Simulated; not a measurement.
# Geometry relaxation, with input and output: CHFISi (charge +1)

The run: geometry relaxation of CHFISi, charge +1. Method and program: RKS PBE-D4/def2-SVP.

Figures and captions count atoms from 1; the log counts them from 0 in places.

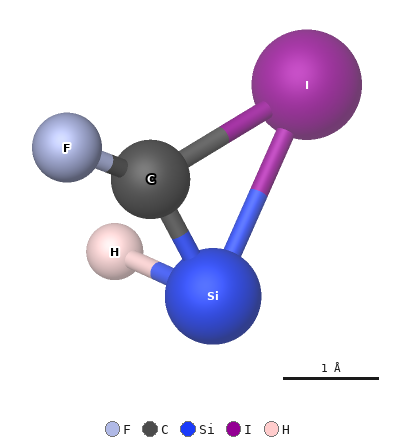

*The starting structure (ball-and-stick view, seen at a tilt).*

### Input
```yaml
crystal:
  periodic: [false, false, false]
  atoms:
    - {symbol: F, position_ang: [0.488620, -1.184042, 1.028697]}
    - {symbol: C, position_ang: [0.010947, -0.333466, 0.381874]}
    - {symbol: Si, position_ang: [-0.107824, 1.100546, 0.442128]}
    - {symbol: I, position_ang: [-1.435219, -0.223103, -1.267918]}
    - {symbol: H, position_ang: [1.043475, 0.640065, -0.584780]}
basis:
  gaussian: {orbitals: def2-SVP}
total_charge: 1
hamiltonian: {xc: pbe, dispersion: d4}
relax: {f_tol: 0.03, max_steps: 250}
```

Run as:
```bash
dft run in.yaml --threads 2 --pin off --events-out ev --progress --plain --max-ram 4352MiB
```

### The program's output
```
Functional definition: PBE
  name "PBE"
  cite "Perdew, Burke & Ernzerhof, Phys. Rev. Lett. 77, 3865 (1996) doi:10.1103/PhysRevLett.77.3865"
  parent pbe
  parameter kappa = 0.804
  parameter beta = 0.06672455060314922
  exchange = pbe_x(kappa = kappa, mu = beta*pi^2/3)
  correlation = pbe_c(beta = beta)
876 factors; their error is unknown
mean field evaluation 1: about -19692.3306 eV, gradient 1.0e2 eV
mean field evaluation 2: about -19415.8443 eV, gradient 2.8e2 eV
mean field evaluation 4: about -19714.4913 eV, gradient 5.7e1 eV
mean field evaluation 8: about -19720.2558 eV, gradient 1.8e-1 eV
mean field evaluation 16: about -19720.2079 eV, gradient 7.5e-4 eV
mean field -19720.20794990 eV, -724.7042753219 hartree, gradient 1.5e-5 eV, S^2 0.000000; 0 other end points of the search recorded, 0 dependent functions left out
the calculation of the forces begins
reference -19720.20797558 eV, -724.7042762656 hartree; 27, 27 occupied and 50, 50 virtual orbitals, 876 factors
relax step   1: F+E_penalty+E_count = -19720.35563466 eV  Δ(F+E_penalty+E_count) = +0.000e0 eV  max|allowed force component| = 2.251e1 eV/Å  Δτ_max = 0.0000 Å  (30 SCF iters, accepted)
these checks for a lower state are left out or cut short: starts, cluster_reference, orbital_swaps, neighbouring_geometries, increment
876 factors; their error is unknown
mean field -19723.07536298 eV, -724.8096508090 hartree, gradient 2.1e-5 eV, S^2 0.000000; 0 other end points of the search recorded, 0 dependent functions left out
[... from here on the field's lines of each further geometry are left out, up to the last ...]
relax step   2: F+E_penalty+E_count = -19723.21998743 eV  Δ(F+E_penalty+E_count) = -2.864e0 eV  max|allowed force component| = 9.091e0 eV/Å  Δτ_max = 0.1947 Å  (34 SCF iters, accepted)
relax step   3: F+E_penalty+E_count = -19724.16549159 eV  Δ(F+E_penalty+E_count) = -9.455e-1 eV  max|allowed force component| = 2.609e0 eV/Å  Δτ_max = 0.1666 Å  (34 SCF iters, accepted)
relax step   4: F+E_penalty+E_count = -19724.35673310 eV  Δ(F+E_penalty+E_count) = -1.912e-1 eV  max|allowed force component| = 1.129e0 eV/Å  Δτ_max = 0.1165 Å  (36 SCF iters, accepted)
relax step   5: F+E_penalty+E_count = -19724.49183064 eV  Δ(F+E_penalty+E_count) = -1.351e-1 eV  max|allowed force component| = 1.039e0 eV/Å  Δτ_max = 0.1378 Å  (30 SCF iters, accepted)
relax step   6: F+E_penalty+E_count = -19724.69000484 eV  Δ(F+E_penalty+E_count) = -1.982e-1 eV  max|allowed force component| = 8.212e-1 eV/Å  Δτ_max = 0.1961 Å  (35 SCF iters, accepted)
relax step   7: F+E_penalty+E_count = -19724.84700442 eV  Δ(F+E_penalty+E_count) = -1.570e-1 eV  max|allowed force component| = 1.550e0 eV/Å  Δτ_max = 0.1232 Å  (35 SCF iters, accepted)
relax step   8: F+E_penalty+E_count = -19725.19374208 eV  Δ(F+E_penalty+E_count) = -3.467e-1 eV  max|allowed force component| = 1.762e0 eV/Å  Δτ_max = 0.1964 Å  (34 SCF iters, accepted)
relax step   9: F+E_penalty+E_count = -19725.53522707 eV  Δ(F+E_penalty+E_count) = -3.415e-1 eV  max|allowed force component| = 1.367e0 eV/Å  Δτ_max = 0.1946 Å  (35 SCF iters, accepted)
relax step  10: F+E_penalty+E_count = -19725.65986359 eV  Δ(F+E_penalty+E_count) = -1.246e-1 eV  max|allowed force component| = 1.253e0 eV/Å  Δτ_max = 0.1955 Å  (34 SCF iters, accepted)
relax step  11: F+E_penalty+E_count = -19725.17630505 eV  Δ(F+E_penalty+E_count) = +4.836e-1 eV  max|allowed force component| = 3.898e0 eV/Å  Δτ_max = 0.1961 Å  (35 SCF iters, rejected (line search))
relax step  12: F+E_penalty+E_count = -19725.76429144 eV  Δ(F+E_penalty+E_count) = -1.044e-1 eV  max|allowed force component| = 1.831e-1 eV/Å  Δτ_max = 0.0721 Å  (30 SCF iters, accepted)
relax step  13: F+E_penalty+E_count = -19725.76816431 eV  Δ(F+E_penalty+E_count) = -3.873e-3 eV  max|allowed force component| = 1.237e-1 eV/Å  Δτ_max = 0.0315 Å  (31 SCF iters, accepted)
relax step  14: F+E_penalty+E_count = -19725.76776104 eV  Δ(F+E_penalty+E_count) = +4.033e-4 eV  max|allowed force component| = 2.409e-1 eV/Å  Δτ_max = 0.0267 Å  (31 SCF iters, rejected (line search))
relax step  15: F+E_penalty+E_count = -19725.77051667 eV  Δ(F+E_penalty+E_count) = -2.352e-3 eV  max|allowed force component| = 3.658e-2 eV/Å  Δτ_max = 0.0131 Å  (30 SCF iters, accepted)
the calculation of the forces begins
reference -19725.62989311 eV, -724.9035280595 hartree; 27, 27 occupied and 50, 50 virtual orbitals, 876 factors
relax step  16: F+E_penalty+E_count = -19725.77059204 eV  Δ(F+E_penalty+E_count) = -7.537e-5 eV  max|allowed force component| = 1.613e-2 eV/Å  Δτ_max = 0.0027 Å  (24 SCF iters, accepted)
```

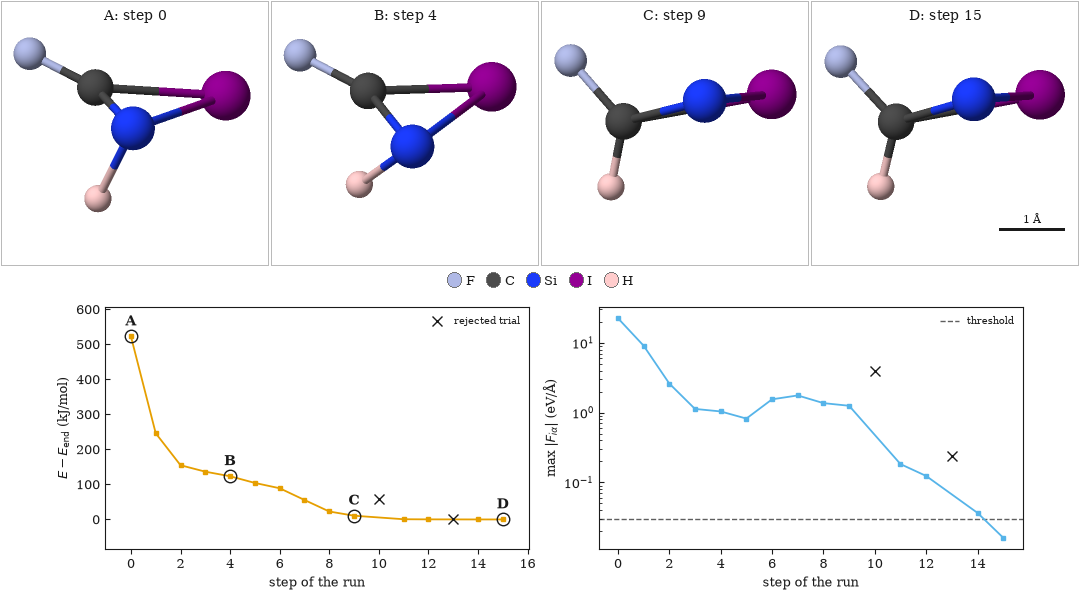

*Frames of the relaxation (ball-and-stick view, seen at a tilt) above the curves, on which the letters mark them (the first geometry is step 0 here and step 1 in the log).*

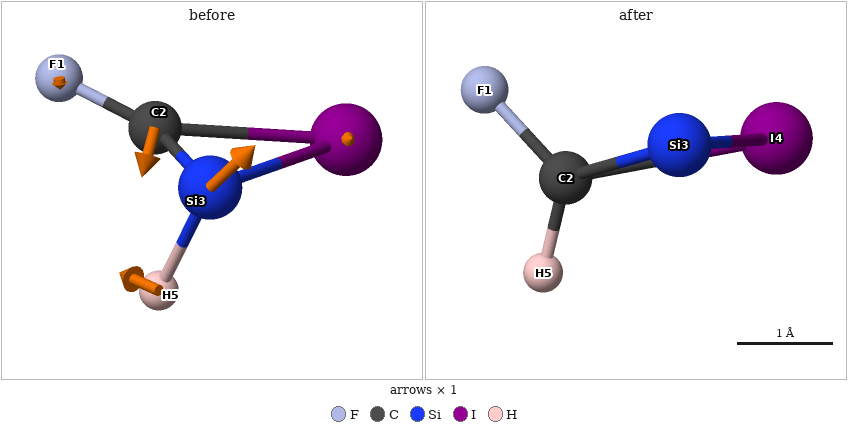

*Before (left) and after (right) the relaxation, at one scale (ball-and-stick view, seen at a tilt). The orange arrows give the displacements, at true length.*

After 15 geometry steps the energy has fallen by 522.5 kJ/mol. Largest force component: 23 eV/Å at the start, 0.016 eV/Å at the end. The line search rejected the trial steps at points 10, 13 (counted from 0) and went back. Si3 moves most after the best rigid fit: 0.76 Å. By element the largest moves are Si 0.76 Å, H 0.67 Å, C 0.55 Å, F 0.13 Å, I 0.12 Å. Among the contacts that change: Si3–H5 1.610 → 2.762 Å, C2–H5 1.717 → 1.115 Å, C2–Si3 1.440 → 1.953 Å, C2–I4 2.197 → 2.404 Å. New bonds form: C2–H5 (1.72 → 1.11 Å). Bonds break: Si3–H5 (1.61 → 2.76 Å). Among the angles that change: F1–C2–I4 136.1° → 112.5°, F1–C2–Si3 137.2° → 119.3°, Si3–C2–I4 85.8° → 70.6°. (Atoms are counted from 1 in the order of the input.)

```
876 factors; their error is unknown
mean field -19725.62986705 eV, -724.9035271019 hartree, gradient 1.5e-5 eV, S^2 0.000000; 1 other end points of the search recorded, 0 dependent functions left out
the calculation of the forces begins
reference -19725.62989311 eV, -724.9035280595 hartree; 27, 27 occupied and 50, 50 virtual orbitals, 876 factors
Total energy: -19725.77061810 eV, -724.9086996075 hartree
Atom 0 at     0.442869    -1.115626     1.017564 Å, force    -0.005541    -0.013739     0.008601 eV/Å
Atom 1 at     0.438132    -0.104265     0.182831 Å, force     0.010888     0.011265    -0.016129 eV/Å
Atom 2 at    -0.652617     1.463747     0.588133 Å, force     0.004949    -0.000754    -0.001628 eV/Å
Atom 3 at    -1.502641    -0.091385    -1.235399 Å, force     0.002051    -0.003792     0.002130 eV/Å
Atom 4 at     1.274257    -0.152471    -0.553127 Å, force    -0.012346     0.007020     0.007026 eV/Å
Dipole moment:     0.411378     0.504997     0.318485 e Å
```

### Trajectory as extended XYZ (Å, eV, eV/Å), 16 frames, from step=1 to step=16
```
5
Properties=species:S:1:pos:R:3:forces:R:3 step=1 energy=-19720.35563
F     0.4886   -1.1840    1.0287    2.7435  -7.4133   3.3907
C     0.0109   -0.3335    0.3819    0.4196 -14.1336  -3.2433
Si   -0.1078    1.1005    0.4421   -1.5959  22.5062   0.2391
I    -1.4352   -0.2231   -1.2679   -1.5056  -0.9507  -1.2223
H     1.0435    0.6401   -0.5848   -0.0616  -0.0085   0.8357
5
Properties=species:S:1:pos:R:3:forces:R:3 step=2 energy=-19723.21999
F     0.4727   -1.2799    1.0123    0.4713  -2.0399   0.1013
C     0.0463   -0.3351    0.3271    0.1560  -6.5947  -0.2852
Si   -0.0773    1.2487    0.3971   -1.0125   9.0905  -0.1319
I    -1.5976   -0.3297   -1.2818    0.4839  -0.1276   0.3120
H     1.1560    0.6960   -0.4548   -0.0988  -0.3283   0.0038
5
Properties=species:S:1:pos:R:3:forces:R:3 step=3 energy=-19724.16549
F     0.5216   -1.3569    0.9582   -0.8289   0.5312  -0.6961
C    -0.0301   -0.3294    0.4009    1.2630  -2.6031  -0.0513
Si   -0.0544    1.4123    0.4191   -0.2557   2.6088  -0.1152
I    -1.4845   -0.3430   -1.2861    0.0260  -0.2217   0.3460
H     1.0474    0.6171   -0.4921   -0.2044  -0.3151   0.5166
5
Properties=species:S:1:pos:R:3:forces:R:3 step=4 energy=-19724.35673
F     0.4443   -1.3980    0.8987   -0.0863   1.1292  -0.8463
C     0.0280   -0.3063    0.3093    0.2922  -0.7099   0.9084
Si   -0.0494    1.5244    0.4191   -0.1708   0.0918  -0.0239
I    -1.5020   -0.4370   -1.2196    0.1380   0.1248  -0.0907
H     1.0790    0.6170   -0.4074   -0.1731  -0.6359   0.0525
5
Properties=species:S:1:pos:R:3:forces:R:3 step=5 energy=-19724.49183
F     0.5095   -1.3728    0.8538   -0.3047   0.7833  -0.3865
C     0.0093   -0.2866    0.3322    1.0393   0.0954   0.3248
Si   -0.0552    1.5696    0.4120   -0.3568  -0.2682   0.0809
I    -1.4720   -0.4159   -1.2312   -0.1326   0.1240  -0.1649
H     1.0084    0.5057   -0.3668   -0.2452  -0.7346   0.1457
5
Properties=species:S:1:pos:R:3:forces:R:3 step=6 energy=-19724.69001
F     0.5743   -1.3194    0.8234   -0.1839  -0.3212   0.3455
C     0.0499   -0.2494    0.3183    0.8212   0.8004   0.0324
Si   -0.0981    1.6055    0.4171   -0.5904  -0.3623   0.1147
I    -1.4522   -0.3728   -1.2453   -0.2751   0.2159  -0.1691
H     0.9260    0.3361   -0.3134    0.2282  -0.3328  -0.3235
5
Properties=species:S:1:pos:R:3:forces:R:3 step=7 energy=-19724.84700
F     0.5843   -1.3030    0.8621   -0.2128  -0.8081   0.5811
C     0.0969   -0.2447    0.3183    1.5502   1.2740  -0.5872
Si   -0.2186    1.5804    0.4139   -0.3763  -0.2519   0.0576
I    -1.4554   -0.2874   -1.2325   -0.4838   0.0708  -0.2876
H     0.9927    0.2547   -0.3618   -0.4773  -0.2848   0.2361
5
Properties=species:S:1:pos:R:3:forces:R:3 step=8 energy=-19725.19374
F     0.6083   -1.2749    0.9104   -0.6678  -0.5346   0.7421
C     0.2470   -0.2003    0.2818   -0.2318   0.2610   0.6738
Si   -0.4124    1.5737    0.4124   -0.5745  -0.1058   0.3643
I    -1.4801   -0.1625   -1.2277   -0.2878   0.0093  -0.0626
H     1.0371    0.0640   -0.3769    1.7620   0.3702  -1.7176
5
Properties=species:S:1:pos:R:3:forces:R:3 step=9 energy=-19725.53523
F     0.5556   -1.2777    0.9676   -0.6436   0.8659  -0.1161
C     0.3464   -0.1670    0.2901    1.3671  -0.0635  -0.8197
Si   -0.5747    1.5463    0.4385   -0.0044  -0.1684   0.6254
I    -1.5144   -0.0948   -1.2175   -0.2216  -0.2993  -0.2292
H     1.1871   -0.0069   -0.4787   -0.4975  -0.3347   0.5396
5
Properties=species:S:1:pos:R:3:forces:R:3 step=10 energy=-19725.65986
F     0.4454   -1.1366    1.0159    0.1641  -0.2692   0.1164
C     0.4648   -0.1304    0.1980   -0.9235   1.2530  -0.1135
Si   -0.6603    1.5355    0.6139    0.2688  -1.2492  -0.6973
I    -1.5258   -0.1253   -1.2627    0.4056   0.4791   0.6271
H     1.2759   -0.1432   -0.5650    0.0850  -0.2137   0.0673
5
Properties=species:S:1:pos:R:3:forces:R:3 step=11 energy=-19725.17631 accepted=F
F     0.5083   -1.1893    1.0539   -0.0475   2.2774  -1.9837
C     0.5289   -0.1210    0.1743   -2.9562  -0.6045   3.8981
Si   -0.8087    1.4907    0.4937    1.8579   0.3268   1.6369
I    -1.5314    0.0315   -1.1946   -0.6120  -1.7019  -1.7830
H     1.3029   -0.2119   -0.5272    1.7577  -0.2978  -1.7683
5
Properties=species:S:1:pos:R:3:forces:R:3 step=12 energy=-19725.76429
F     0.4632   -1.1375    1.0078   -0.1542   0.1831  -0.0187
C     0.4344   -0.1081    0.1931    0.0977  -0.1026   0.0464
Si   -0.6576    1.4802    0.5676    0.0838  -0.1254   0.0480
I    -1.5193   -0.0842   -1.2342    0.0460  -0.0414  -0.0037
H     1.2793   -0.1504   -0.5342   -0.0734   0.0863  -0.0719
5
Properties=species:S:1:pos:R:3:forces:R:3 step=13 energy=-19725.76816
F     0.4489   -1.1208    1.0138   -0.0195   0.0248   0.0891
C     0.4427   -0.0986    0.1944   -0.0263  -0.0952  -0.1237
Si   -0.6586    1.4694    0.5863    0.0345  -0.0198   0.0198
I    -1.4944   -0.0898   -1.2363   -0.0446   0.0093  -0.0103
H     1.2615   -0.1601   -0.5583    0.0559   0.0810   0.0251
5
Properties=species:S:1:pos:R:3:forces:R:3 step=14 energy=-19725.76776 accepted=F
F     0.4433   -1.1017    1.0270   -0.0203  -0.2094   0.0382
C     0.4324   -0.1102    0.1727    0.1150   0.2409  -0.0396
Si   -0.6502    1.4551    0.5972   -0.0228   0.0178  -0.0540
I    -1.5029   -0.0894   -1.2409    0.0104  -0.0185   0.0314
H     1.2774   -0.1538   -0.5561   -0.0823  -0.0309   0.0240
5
Properties=species:S:1:pos:R:3:forces:R:3 step=15 energy=-19725.77052
F     0.4446   -1.1160    1.0175   -0.0127  -0.0168   0.0244
C     0.4386   -0.1038    0.1845    0.0126   0.0077  -0.0366
Si   -0.6538    1.4646    0.5880    0.0117  -0.0069  -0.0004
I    -1.5016   -0.0906   -1.2360   -0.0047  -0.0039   0.0019
H     1.2723   -0.1541   -0.5540   -0.0068   0.0199   0.0107
5
Properties=species:S:1:pos:R:3:forces:R:3 step=16 energy=-19725.77059
F     0.4429   -1.1156    1.0176   -0.0055  -0.0137   0.0086
C     0.4381   -0.1043    0.1828    0.0109   0.0113  -0.0161
Si   -0.6526    1.4637    0.5881    0.0049  -0.0008  -0.0016
I    -1.5026   -0.0914   -1.2354    0.0021  -0.0038   0.0021
H     1.2743   -0.1525   -0.5531   -0.0123   0.0070   0.0070
```

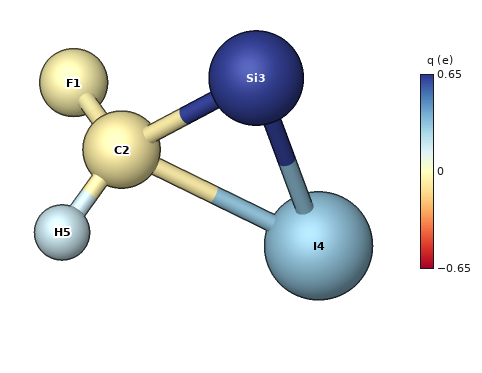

*Mulliken charges, as the colour of each atom (ball-and-stick view, seen at a tilt; atoms are numbered from 1 in the order of the input).*

By element: F −0.05, C −0.06, Si +0.62, I +0.31 and H +0.17 e.

### Results in brief

```json
{"quantity": "outcome", "value": "converged"}
{"quantity": "total energy", "value": "−19725.7706 eV"}
{"quantity": "mean-field energy", "value": "−19725.6299 eV"}
{"quantity": "dispersion energy", "value": "−0.1407 eV"}
{"quantity": "SCF solution under orbital rotations", "value": "stable"}
{"quantity": "largest force (length of the vector) at the end", "value": "0.022 eV/Å"}
{"quantity": "hardware", "value": "2 threads of Arm Neoverse V2, 23 GiB of memory available, shared host"}
{"quantity": "wall time", "value": "23 s (CPU time 43 s)"}
{"quantity": "peak memory", "value": "0.14 GiB"}
```
